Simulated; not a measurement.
# Neighbours in CaHg, shell by shell

CaHg (space group Pm3̄m, No. 221), with a = 3.718 Å. The picture shows the structure after relaxing cell and atoms with PBEsol.

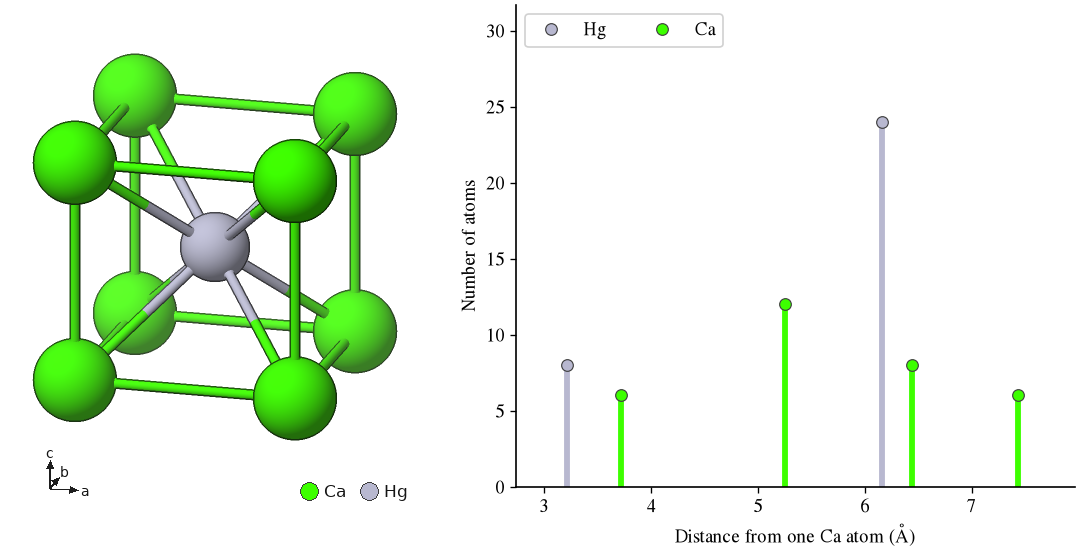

Counting outward from one Ca, the atoms come in shells: 8 Hg at 3.22 Å, 6 Ca at 3.72 Å, 12 Ca at 5.26 Å and 24 Hg at 6.17 Å. A pair distribution function has its peaks at these distances, each broadened by the atoms' motion. The nearest other Ca atoms lie 3.72 Å away, 1.15 times as far as the first shell.

| distance (Å) | element | atoms |
| --- | --- | --- |
| 3.220 | Hg | 8 |
| 3.718 | Ca | 6 |
| 5.258 | Ca | 12 |
| 6.166 | Hg | 24 |
| 6.440 | Ca | 8 |
| 7.436 | Ca | 6 |

The structure is taken as given: this run doesn't tell whether it is the form that the compound takes at room conditions.

Run time: 8.9 s on 4 threads of Arm Neoverse N1, shared host (cell relaxation, PBEsol, CaHg, 2 atoms, k-mesh 12×12×12, cutoff 420 eV).
